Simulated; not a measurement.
# Moving the knobs of a GW run on Bi2C3N6 (R32)

A base run on Bi2C3N6 (R32), then changed inputs.

Program: an electronic-structure code. Level of theory: G0W0 on PBE, plane waves, PAW; PAW set soft_1. Results are calculated unless marked as measured.

**1. The structure**

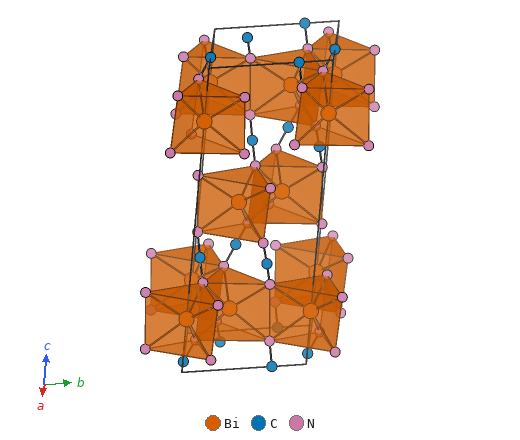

The cell as given, slightly off an axis (bismuth orange, carbon blue, nitrogen pink). This picture shows the conventional cell, with its axes. Some periodic images of atoms are drawn too.

Structure file:

```cif
data_structure
_symmetry_space_group_name_H-M 'P 1'
_symmetry_Int_Tables_number 1
_cell_length_a 6.4203
_cell_length_b 6.4203
_cell_length_c 6.4203
_cell_angle_alpha 63.622
_cell_angle_beta 63.622
_cell_angle_gamma 63.622
_cell_volume 202.10
loop_
_atom_site_label
_atom_site_type_symbol
_atom_site_fract_x
_atom_site_fract_y
_atom_site_fract_z
_atom_site_occupancy
Bi1 Bi 0.17492 0.17492 0.17492 1
Bi2 Bi 0.82508 0.82508 0.82508 1
C3 C 0.00000 0.72460 0.27540 1
C4 C 0.72460 0.27540 0.00000 1
C5 C 0.27540 0.00000 0.72460 1
N6 N 0.38835 0.99202 0.84259 1
N7 N 0.99202 0.84259 0.38835 1
N8 N 0.84259 0.38835 0.99202 1
N9 N 0.15741 0.00798 0.61165 1
N10 N 0.61165 0.15741 0.00798 1
N11 N 0.00798 0.61165 0.15741 1
```

The cell and positions are those that the Materials Project relaxed with its own functionals (PBE, PBE+U or r2SCAN), kept fixed. Spin-orbit coupling is left out unless a step names it.

**2. The base run: 2×2×2 mesh, 472 empty bands, screening to 102 eV, PAW set soft_1 files**

G0W0 replaces the xc potential by the self-energy, built once from these orbitals. Only a window of levels is corrected, while the sums run over the empty bands that the input names. This step takes PAW set soft_1 files.

input.yaml

```yaml
crystal:
  lattice:
    - [3.3842464878, 1.9538956208, 5.0940350304]
    - [-3.3842464878, 1.9538956208, 5.0940350304]
    - [0.0, -3.9077912415, 5.0940350304]
  atoms:
    - { symbol: Bi, position: [0.17491781, 0.17491781, 0.17491781] }
    - { symbol: Bi, position: [0.82508219, 0.82508219, 0.82508219] }
    - { symbol: C, position: [0.0, 0.72460066, 0.27539934] }
    - { symbol: C, position: [0.72460066, 0.27539934, 0.0] }
    - { symbol: C, position: [0.27539934, 0.0, 0.72460066] }
    - { symbol: "N", position: [0.38835078, 0.99201894, 0.84259242] }
    - { symbol: "N", position: [0.99201894, 0.84259242, 0.38835078] }
    - { symbol: "N", position: [0.84259242, 0.38835078, 0.99201894] }
    - { symbol: "N", position: [0.15740758, 0.00798106, 0.61164922] }
    - { symbol: "N", position: [0.61164922, 0.15740758, 0.00798106] }
    - { symbol: "N", position: [0.00798106, 0.61164922, 0.15740758] }
kpoints:
  mp_grid: { grid: [2, 2, 2] }
hamiltonian:
  xc: pbe
  pseudopotentials: { kind: paw, paw: { folder: soft_1 } }
scf:
  occupations: { method: fixed }
gw:
  n_empty_bands: 472
  ecut_chi: 102
  qp_bands: [v3, c3]
  qp_kpoints: band_edges
  screening: { model: contour_deformation }
```

Run with:

```sh
dft run input.yaml --threads 2 --pin off --max-ram 92160MiB --backend cuda --events-out ev --progress --plain --runs-dir out --devices 1 --max-vram 13GiB
```

Numbers of over 12 decimals in the logs are rounded to 6 here.

The log of the run:

```text
GPUs: using 1 of 1 available (devices: 1).
Engine: dft, x86_64-unknown-linux-gnu
Pseudopotentials: kind: paw
Pseudopotential: Bi, paw, valence charge 15, recommended cutoff 420 eV (normal), soft_1/Bi.paw
Pseudopotential: C, paw, valence charge 4, recommended cutoff 420 eV (normal), soft_1/C.paw
Pseudopotential: N, paw, valence charge 5, recommended cutoff 420 eV (normal), soft_1/N.paw
Functional definition: PBE
  parameter kappa = 0.804
  parameter beta = 0.066725
  exchange = pbe_x(kappa = kappa, mu = beta*pi^2/3)
  correlation = pbe_c(beta = beta)
device memory: the entry about to start is reckoned to put 2.3 GiB on a device that reports 59.6 GiB free (of which the cap on the GPU budget leaves the run 13.0 GiB)
GPU FFT provider: cuFFT
GPU libraries: cuBLAS 13.8.2, cuFFT 12.4.0, cuSOLVER 12.3.4
Crystal: 11 atoms, lattice volume = 202.105 Å³
Basis set: ecut = 420 eV, 3959 PW (Γ)
Bands: 47, of which v1, the nominal top of the filled ones, is band 36 counted from 1 (35 counted from 0)
Symmetry: 6 space group operations
Space group: R32 (ITA 155), of the structure as read, at distance tolerance 5.9e-5 Å
k-points: 4 of 8
Non-local potential: Bi, projectors of the file, l = 0: 2, l = 1: 2, l = 2: 2, l = 3: 1
Non-local potential: C, projectors of the file, l = 0: 2, l = 1: 2, l = 2: 1
Non-local potential: N, projectors of the file, l = 0: 2, l = 1: 2, l = 2: 1
PAW form: soft (Blöchl's): semilocal exchange-correlation on the pseudo side does not see the compensation charge
PAW one-centre angular grid: Bi, 590 points (default); XC on 64 Gauss nodes
PAW one-centre angular grid: C, 110 points (default); XC on 64 Gauss nodes
PAW one-centre angular grid: N, 110 points (default); XC on 64 Gauss nodes
Initial density: superposition of atomic densities (chi_scale 0.1, normalization cell, long waves kept (reshape's long-wave potential 0.07 eV rms))
Initial wavefunctions: pseudopotential atomic-orbital guess
GPU buffer pool allocated for 91125 grid points (all kernels)
GPU transforms: local potential and band sums: pruned to the plane-wave sphere, on 45×45×45
Functional: x = pbe(κ = 0.804, μ = 0.219515), c = pbe(β = 0.066725)
SCF iter   1: F=—  HF=-27857.756828 eV  |F-HF|=—  |Δ(HF+E_count)|=         —  Δρ=9.23e-2  dr2=1.83e1  ethr=3.10e-3  ⟨swp⟩=5.0  Hψ=697  notcnv=0  defer=35
preconditioner: auto → Resta (q_TF=auto, 2.297 Å⁻¹)  ε∞=2.7  [insulator: Δε(μ)=3.113 eV  Ē_g=16.990 eV  n_scr=50 (ndim 8)  ℏωp=22.2 eV  f_vac=0.173  ε∞_Penn≈2.7]
SCF iter   2: F=—  HF=-27852.688545 eV  |F-HF|=—  |Δ(HF+E_count)|=    5.07e0  Δρ=3.87e-2  dr2=1.82e0  ethr=3.10e-3  ⟨swp⟩=3.5  Hψ=416  notcnv=0  defer=34
SCF iter   3: F=—  HF=-27852.301832 eV  |F-HF|=—  |Δ(HF+E_count)|=   3.87e-1  Δρ=1.63e-2  dr2=4.62e-1  ethr=2.53e-3  ⟨swp⟩=2.0  Hψ=272  notcnv=0  defer=34
[...]
NSCF: frozen V_eff on 1 k-points
device memory: the entry about to start is reckoned to put 1.0 GiB on a device that reports 57.6 GiB free (of which the cap on the GPU budget leaves the run 13.0 GiB)
NSCF: frozen V_eff on 1 k-points
SCF converged after 9 iterations
Free energy (F): -27852.242722 eV
Harris-Foulkes:  -27852.242722 eV  (|F-HF|=5.96e-8)
Internal energy: -27852.242722 eV  (E = F + TS)
E sigma→0 (E₀):  -27852.242722 eV
Fermi energy:    4.171539 eV
--- Per-component energies (eV) ---
  E_band       = -553.560499
  E_kinetic    = 1522.357419
  E_local      = -6264.894120  (includes V_loc(G=0)·N_el)
  E_nonlocal   = 1104.797566
  E_hartree    = 2341.644048
  E_xc         = -793.949538
  E_vxc        = -876.561319  (∫ρ·V_xc dr)
  E_paw        = -22387.737002  (= ΣΔE_a)
  E_vpaw       = -722.551143  (= ΣTr[D̂ρ^β])
  E_aug_tail   = 0.005795  (compensation charges beyond the density's cutoff)
  E_ewald      = -3374.466889
  E_smearing   = -0.000000  (= −TS)
  E_closure    = -0.000000  (closes the sum)
  Σ components = -27852.242722   (vs F -27852.242722, Δ=0.00e0)
--- Band table (eV) ---
  k-point 0: bands = [... 32 lower, 2.3598, 3.3837, 3.3837, 4.1715, 7.1611, 7.2961, 7.2961, 7.7523, ... 7 higher]
  k-point 1: bands = [... 32 lower, 2.5413, 2.9832, 3.2995, 3.3265, 6.6980, 6.9124, 7.3446, 7.8139, ... 7 higher]
  k-point 2: bands = [... 32 lower, 2.5548, 2.8732, 3.2728, 3.6653, 6.3604, 6.7965, 7.2673, 7.8547, ... 7 higher]
  k-point 3: bands = [... 32 lower, 2.1694, 3.0040, 3.0040, 3.8700, 6.2962, 6.2962, 6.7387, 7.9708, ... 7 higher]
--- G₀W₀: contour deformation, 6 samples at zero and on the imaginary axis and 1 off it, 8 q-points, 472 empty bands' worth ---
  eigenvalues of the whole cell's RPA ε∞ on this k-mesh (on a slab, of 1 + 4πα/V) = 3.7077, 3.7077, 7.5469; static W/v taken at q = 0 is 0.210216
  bands read: the sum over 508 bands ends inside a degenerate multiplet in 1 slot, whose members it reads at an even weight; the widest, k=3: bands 508 to 509 (counted from 1) at 1/2 each
  gw.qp_kpoints: band_edges: 4 of 4 stored k-points solved, in 1 pass; an edge of the gap read off the rows below is read off those points alone
    ik  band        ε_KS         Σx   Σc(E_QP)       V_xc       Z   E_QP_lin       E_QP  E_QP is
     0    34      3.3837   -20.5689     2.8501   -17.3733  0.7175     3.0355     3.0383  root
     0    35      3.3837   -20.5689     2.8501   -17.3733  0.7175     3.0355     3.0383  root
     0    36      4.1715   -20.0487     1.8347   -17.9858  0.7398     3.9425     3.9434  root
     0    37      7.1611   -10.4563    -3.8201   -15.0828  0.7595     7.9811     7.9675  root
     0    38      7.2961   -10.3780    -3.7419   -14.8000  0.7577     7.9864     7.9762  root
     0    39      7.2961   -10.3780    -3.7419   -14.8000  0.7577     7.9864     7.9762  root
     1    34      2.9832   -19.8526     2.7074   -16.7351  0.7208     2.5687     2.5730  root
     1    35      3.2995   -20.2073     2.6565   -17.1618  0.7227     2.9068     2.9104  root
[...]
3    36      3.8700   -20.0418     2.5188   -17.1674  0.7267     3.5116     3.5143  root
     3    37      6.2962    -9.7774    -3.4554   -13.8024  0.7710     6.8713     6.8657  root
     3    38      6.2962    -9.7774    -3.4554   -13.8024  0.7710     6.8713     6.8657  root
     3    39      6.7387    -8.9533    -3.5977   -12.9786  0.7815     7.1693     7.1662  root
```

It took 15 s on 1 × NVIDIA H100 80GB HBM3 (shared by 6 runs) with 2 threads of AMD EPYC 7R13 (Zen 3), shared host; peak memory 1.4 GiB; 9.4 s of CPU time.

Numbers from this step:

- bands summed: 508
- RPA ε∞ on this mesh (eigenvalues): 3.708, 3.708, 7.547
- plane waves in the screening matrix: 489
- q-points in the mesh: 8
- G0W0 gap on the mesh: 2.922 eV
- k of the valence top: 0, 0, 0
- k of the conduction bottom: -0.5, -0.5, -0.5
- starting gap on the mesh: 2.125 eV
- Z at the valence top: 0.7398
- Z at the conduction bottom: 0.7710
- least direct G0W0 gap on the computed points: 3.351 eV

The gap on the mesh goes from 2.12 eV to 2.92 eV, a correction of +0.80 eV. Between the two edge states, bare exchange in place of the xc potential would open the gap by 6.09 eV, and correlation takes back 5.29 eV.

**3. Variant: accuracy level**

Changes to input.yaml since step 2:

```diff
@@ -25,4 +25,4 @@
 gw:
-  n_empty_bands: 472
-  ecut_chi: 102
+  n_empty_bands: 458
+  ecut_chi: 100
   qp_bands: [v3, c3]
@@ -30 +30,2 @@
   screening: { model: contour_deformation }
+accuracy: high
```

The log of the run:

```text
GPUs: using 1 of 1 available (devices: 1).
[...]
GPU FFT provider: cuFFT
GPU libraries: cuBLAS 13.8.2, cuFFT 12.4.0, cuSOLVER 12.3.4
Crystal: 11 atoms, lattice volume = 202.105 Å³
Basis set: ecut = 420 eV, 3959 PW (Γ)
Bands: 47, of which v1, the nominal top of the filled ones, is band 36 counted from 1 (35 counted from 0)
[... 1 set-up line as in the run before ...]
[...]
k-points: 4 of 8
[...]
GPU buffer pool allocated for 125000 grid points (all kernels)
[...]
SCF iter   1: F=—  HF=-27857.756841 eV  |F-HF|=—  |Δ(HF+E_count)|=         —  Δρ=9.23e-2  dr2=1.83e1  ethr=3.10e-3  ⟨swp⟩=5.0  Hψ=697  notcnv=0  defer=35
[...]
SCF iter   9: F=-27852.242754 eV  HF=-27852.242754 eV  |F-HF|=5.95e-8  |Δ(HF+E_count)|=   3.22e-7  Δρ=3.01e-6  dr2=3.03e-8  ethr=1.39e-10  ⟨swp⟩=11.8  Hψ=857  notcnv=0
SCF 1 converged in 9 iterations: F = -27852.242754 eV  dr2 = 3.03e-8
[...]
NSCF: frozen V_eff on 4 k-points
[...]
G₀W₀ screening: q 1/4
[... further progress lines ...]
[...]
SCF converged after 9 iterations
Free energy (F): -27852.242754 eV
[...]
Internal energy: -27852.242754 eV  (E = F + TS)
E sigma→0 (E₀):  -27852.242754 eV
Fermi energy:    4.171537 eV
[...]
--- Band table (eV) ---
  k-point 0: bands = [... 32 lower, 2.3598, 3.3837, 3.3837, 4.1715, 7.1611, 7.2961, 7.2961, 7.7523, ... 7 higher]
  k-point 1: bands = [... 32 lower, 2.5413, 2.9832, 3.2995, 3.3265, 6.6980, 6.9124, 7.3446, 7.8138, ... 7 higher]
  k-point 2: bands = [... 32 lower, 2.5548, 2.8732, 3.2728, 3.6653, 6.3604, 6.7965, 7.2673, 7.8547, ... 7 higher]
  k-point 3: bands = [... 32 lower, 2.1694, 3.0040, 3.0040, 3.8699, 6.2962, 6.2962, 6.7387, 7.9708, ... 7 higher]
[...]
0    34      3.3837   -20.5689     2.8601   -17.3733  0.7177     3.0457     3.0483  root
     0    35      3.3837   -20.5689     2.8601   -17.3733  0.7177     3.0457     3.0483  root
     0    36      4.1715   -20.0487     1.8461   -17.9858  0.7400     3.9540     3.9548  root
     0    37      7.1611   -10.4563    -3.8098   -15.0828  0.7596     7.9916     7.9778  root
     0    38      7.2961   -10.3780    -3.7327   -14.8000  0.7578     7.9958     7.9854  root
     0    39      7.2961   -10.3780    -3.7327   -14.8000  0.7578     7.9958     7.9854  root
     1    34      2.9832   -19.8526     2.7167   -16.7351  0.7210     2.5783     2.5823  root
     1    35      3.2995   -20.2073     2.6663   -17.1618  0.7228     2.9169     2.9203  root
[...]
3    36      3.8699   -20.0418     2.5289   -17.1674  0.7268     3.5220     3.5245  root
     3    37      6.2962    -9.7774    -3.4468   -13.8024  0.7711     6.8801     6.8744  root
     3    38      6.2962    -9.7774    -3.4468   -13.8024  0.7711     6.8801     6.8744  root
     3    39      6.7387    -8.9533    -3.5913   -12.9786  0.7816     7.1758     7.1726  root
```

Wall time 11 s (1 × NVIDIA H100 80GB HBM3 (shared by 6 runs) with 2 threads); peak memory 1.3 GiB.

The G0W0 gap on the mesh is 2.920 eV.

Against the base:

```
              setting  base  variant
          empty bands   472      458
screening cutoff (eV)   102      100
             accuracy     -     high
```

```
                                    quantity  variant   base
                    starting gap on the mesh    2.125  2.125
                        G0W0 gap on the mesh    2.920  2.922
least direct G0W0 gap on the computed points    3.350  3.351
                        Z at the valence top    0.740  0.740
                  Z at the conduction bottom    0.771  0.771
```

**4. Variant: no symmetry**

Changes to input.yaml since step 3:

```diff
@@ -17,2 +17,3 @@
     - { symbol: "N", position: [0.00798106, 0.61164922, 0.15740758] }
+  symmetry: { detect: false }
 kpoints:
@@ -25,4 +26,4 @@
 gw:
-  n_empty_bands: 458
-  ecut_chi: 100
+  n_empty_bands: 213
+  ecut_chi: 60
   qp_bands: [v3, c3]
@@ -30,2 +31 @@
   screening: { model: contour_deformation }
-accuracy: high
```

The log of the run:

```text
GPUs: using 1 of 1 available (devices: 1).
[...]
GPU FFT provider: cuFFT
GPU libraries: cuBLAS 13.8.2, cuFFT 12.4.0, cuSOLVER 12.3.4
Crystal: 11 atoms, lattice volume = 202.105 Å³
Basis set: ecut = 420 eV, 3959 PW (Γ)
Bands: 47, of which v1, the nominal top of the filled ones, is band 36 counted from 1 (35 counted from 0)
Symmetry: 1 space group operations
k-points: 8
[...]
GPU buffer pool allocated for 91125 grid points (all kernels)
[...]
SCF iter   1: F=—  HF=-27857.757325 eV  |F-HF|=—  |Δ(HF+E_count)|=         —  Δρ=9.23e-2  dr2=1.83e1  ethr=3.10e-3  ⟨swp⟩=5.0  Hψ=1368  notcnv=0  defer=71
[...]
SCF iter  11: F=-27852.242722 eV  HF=-27852.242722 eV  |F-HF|=5.64e-8  |Δ(HF+E_count)|=   2.02e-7  Δρ=4.74e-6  dr2=4.36e-8  ethr=1.39e-10  ⟨swp⟩=11.1  Hψ=1738  notcnv=0
SCF 1 converged in 11 iterations: F = -27852.242722 eV  dr2 = 4.36e-8
[...]
G₀W₀ screening: q 1/8
[... further progress lines ...]
[...]
SCF converged after 11 iterations
Free energy (F): -27852.242722 eV
[...]
Internal energy: -27852.242722 eV  (E = F + TS)
E sigma→0 (E₀):  -27852.242722 eV
Fermi energy:    4.171516 eV
[...]
--- Band table (eV; the first three rows and the last of 8) ---
  k-point 0: bands = [... 32 lower, 2.3598, 3.3837, 3.3837, 4.1715, 7.1611, 7.2961, 7.2961, 7.7523, ... 7 higher]
  k-point 1: bands = [... 32 lower, 2.5413, 2.9831, 3.2994, 3.3265, 6.6980, 6.9124, 7.3446, 7.8139, ... 7 higher]
  k-point 2: bands = [... 32 lower, 2.5413, 2.9831, 3.2994, 3.3265, 6.6980, 6.9124, 7.3446, 7.8138, ... 7 higher]
  k-point 7: bands = [... 32 lower, 2.1694, 3.0040, 3.0040, 3.8699, 6.2962, 6.2962, 6.7387, 7.9708, ... 7 higher]
[...]
0    34      3.3837   -20.5689     3.1577   -17.3733  0.7232     3.3458     3.3459  root
     0    35      3.3837   -20.5689     3.1577   -17.3733  0.7232     3.3458     3.3459  root
     0    36      4.1715   -20.0487     2.1785   -17.9858  0.7455     4.2869     4.2872  root
     0    37      7.1611   -10.4563    -3.5013   -15.0828  0.7636     8.3150     8.2864  root
     0    38      7.2961   -10.3780    -3.4534   -14.8001  0.7613     8.2871     8.2647  root
     0    39      7.2961   -10.3780    -3.4534   -14.8001  0.7613     8.2871     8.2647  root
     1    34      2.9831   -19.8526     2.9897   -16.7351  0.7260     2.8549     2.8553  root
     1    35      3.2994   -20.2073     2.9495   -17.1618  0.7281     3.2032     3.2035  root
[...]
7    36      3.8699   -20.0419     2.8277   -17.1674  0.7321     3.8232     3.8232  root
     7    37      6.2962    -9.7774    -3.1839   -13.8024  0.7741     7.1502     7.1372  root
     7    38      6.2962    -9.7774    -3.1839   -13.8024  0.7741     7.1502     7.1372  root
     7    39      6.7387    -8.9534    -3.4220   -12.9786  0.7846     7.3484     7.3419  root
```

The job ended after 19 s (1 × NVIDIA H100 80GB HBM3 (shared by 6 runs) with 2 threads; peak memory 1.2 GiB; 12 s of CPU time).

The G0W0 gap on the mesh is 2.801 eV.

Against the base:

```
              setting  base  variant
          empty bands   472      213
screening cutoff (eV)   102       60
   symmetry detection     -    false
```

```
                                    quantity  variant   base
                    starting gap on the mesh    2.125  2.125
                        G0W0 gap on the mesh    2.801  2.922
least direct G0W0 gap on the computed points    3.314  3.351
                        Z at the valence top    0.746  0.740
                  Z at the conduction bottom    0.778  0.771
```

**5. What came out**

```yaml
base: 2.92 eV, 15 s
accuracy_level: 2.92 eV, 11 s
no_symmetry: 2.80 eV, 19 s
```

In words: Accuracy level: the gap moves by −0.003 eV. The variant differs from the base in empty bands, screening cutoff and accuracy together, so the change can't be laid to one of them. No symmetry: the gap moves by −0.12 eV. The variant differs from the base in empty bands, screening cutoff and symmetry detection together, so the change can't be laid to one of them. Symmetry itself changes the cost, not the physics. All runs here use a coarse mesh and modest cutoffs; they test settings and are not final values. The 2×2×2 mesh is coarse for this cell (its supercell is 13 Å along the shortest edge). The RPA ε∞ on it, from the PBE start, is 3.71 and 7.55; such meshes misread the long-range screening, most where the gap is narrow. Where an edge is built on 6p states of lead, bismuth or thallium, scalar-relativistic gaps usually stand too wide, by a few tenths to over one eV. The many-body steps are scalar-relativistic: spin-orbit coupling is not in them.

[Paths, hosts, dates, memory and timing lines, banners, echoed tables and standing remarks are left out of the program output.]

[Logs are printed without paths, hosts, clocks, repeated set-up lines and the standing remarks that a program may print on its own settings, such as how far it seeks lower states.]

[Runs of the session that timed out or met a known fault of the program may be left out.]

[Cells called generated may have been cut or substituted from an entry of the Crystallography Open Database or the Materials Project.]

[Hosts, paths, dates, database ids (printed as entryN), source tags and the programs' standing remarks are cut or masked in the printed files.]
